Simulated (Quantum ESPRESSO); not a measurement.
## Magnetic state of NiS from several starts: run 3, typed as antiferro q=(0,1/2,0) +−−+

Quantum ESPRESSO 7.5; LDA with U = 6 eV on Ni d (ortho-atomic projectors); plane waves with GBRV 1.5 LDA potentials, no spin-orbit coupling.

This order needs a doubled cell of 8 atoms. The wavevector q is in fractions of the reciprocal vectors of the crystal's primitive cell, as the cells of these inputs are built from it; moments change sign between cells as cos(2π q·R).

Contents of pw.in:

```
&CONTROL
  calculation = 'scf'
  prefix = 'pwscf'
  outdir = './tmp'
  pseudo_dir = './pseudo'
  disk_io = 'nowf'
/
&SYSTEM
  ibrav = 0
  celldm(1) = 8
  nat = 8
  ntyp = 3
  ecutwfc = 40
  ecutrho = 280
  nbnd = 61
  occupations = 'smearing'
  smearing = 'fd'
  degauss = 0.00367493
  nspin = 2
  starting_magnetization(1) = 0.1111
  starting_magnetization(2) = -0.1111
  starting_magnetization(3) = 0
/
&ELECTRONS
  conv_thr = 1.6d-08
  electron_maxstep = 150
  mixing_beta = 0.3
/
ATOMIC_SPECIES
Ni1    58.6934 ni_lda_v1.4.uspp.F.UPF
Ni2    58.6934 ni_lda_v1.4.uspp.F.UPF
S      32.0600 s_lda_v1.4.uspp.F.UPF
CELL_PARAMETERS alat
   0.8139050418763    0.0000000000000    0.0000000000000
  -0.8139050418763    1.4097248850759    0.0000000000000
   0.0000000000000    0.0000000000000    1.2767462129503
ATOMIC_POSITIONS crystal
Ni1     0.0000000000    0.0000000000    0.0000000000
Ni2     0.0000000000    0.5000000000    0.0000000000
Ni2     0.0000000000    0.0000000000    0.5000000000
Ni1     0.0000000000    0.5000000000    0.5000000000
S       0.3333333333    0.3333333334    0.2750000000
S       0.3333333333    0.8333333333    0.2750000000
S       0.6666666667    0.1666666666    0.7750000000
S       0.6666666667    0.6666666666    0.7750000000
K_POINTS automatic
8 4 4 0 0 0
HUBBARD {ortho-atomic}
U Ni1-3d 6.0000
U Ni2-3d 6.0000
```

Run with:

```sh
$ OMP_NUM_THREADS=1 mpirun -n 2 pw.x -nk 2 -in pw.in > pw.out
```

Q: Predict the spin moment in the atom's sphere.

Opposed moments of equal size cancel, so the cell has no net moment. Symmetry leaves 2 kinds of site among the 8 atoms, and equivalent atoms carry values of equal size.

Spin moment in the atom's sphere by atom:

| atom | spin moment in the atom's sphere (μB) |
| --- | --- |
| Ni1 | 1.38 |
| Ni2 | -1.38 |
| Ni3 | -1.38 |
| Ni4 | 1.38 |

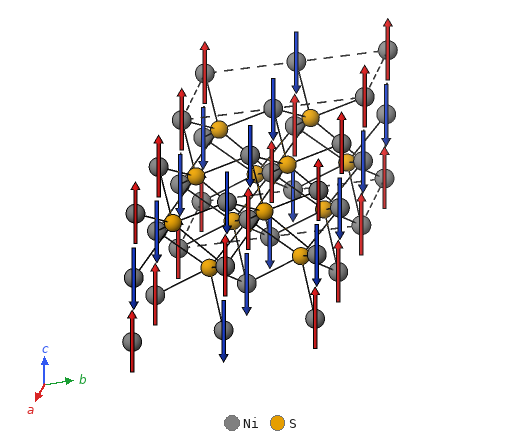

Spin moment in the atom's sphere as arrows, the longest 1.38 μB. Up and down stand for the sign. Arrows give size and sign along the axis of quantisation, drawn up and down the page. The two directions have two colours. Bonds to atoms that aren't drawn are left out. 3×1×1 cells are drawn. Some periodic images of atoms are drawn too.

This step gave:

```
magnetization          : 0 μB
absolute magnetization : 6.102 μB
final state            : antiferromagnetic
```

The run (Quantum ESPRESSO's pw.x, SCF, LDA+U, spin-polarised, NiS, 8 atoms, k-mesh 8×4×4, cutoff 544.2 eV) took 6.4 min on 2 MPI ranks of Arm Neoverse V2, shared host.

[Logs and program files are shortened in this print: banners, set-up blocks, solver, clock and traceback lines can be left out without a mark of their own.]

[Logs are printed without paths, hosts, clocks, repeated set-up lines and the standing remarks that a program may print on its own settings, such as how far it seeks lower states.]

[Hosts, paths, dates, database ids (printed as entryN), source tags and the programs' standing remarks are cut or masked in the printed files.]

[Where a cell is said to come from a database of computed structures, the database is the Materials Project.]
